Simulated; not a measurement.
# ZnO: electron bands

A slab with the composition ZnO, 9.5 Å thick, with a = 3.249 Å and b = 5.206 Å in the plane. The plot shows bands taken from a PBE calculation by the program (a plane-wave cutoff of 300 eV and 10 × 6 × 1 k-points). Dots are the computed points. Zero is the top of the valence band.

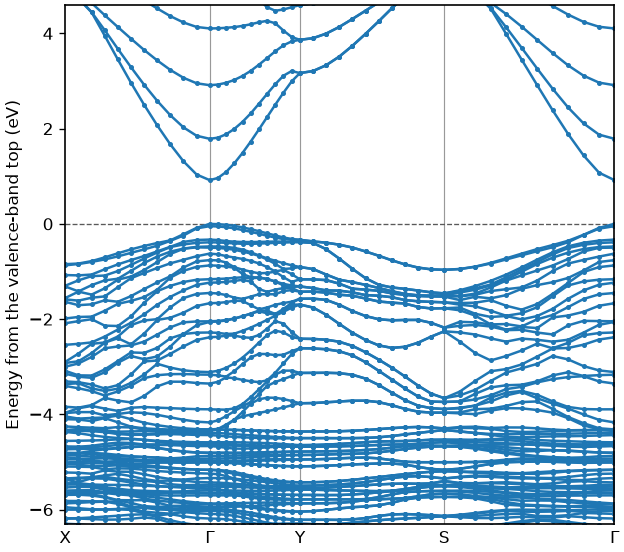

Both band edges lie at Γ on this path. The smallest gap on the path, 0.92 eV, is a vertical one to within 0.01 eV. PBE as a rule gives too small a gap, so the measured one is probably larger.

| point | highest filled (eV) | lowest empty (eV) | difference (eV) |
| --- | --- | --- | --- |
| X | −0.85 | 4.80 | 5.64 |
| Γ | 0.00 | 0.92 | 0.92 |
| Y | −0.34 | 3.17 | 3.50 |
| S | −0.96 | 5.07 | 6.04 |

Some of these levels lie outside the frame of the plot.

Measured cost: 55 s on 4 threads of Arm Neoverse V2, shared host (SCF and bands, PBE, ZnO, 16 atoms, k-mesh 10×6×1, cutoff 300 eV).
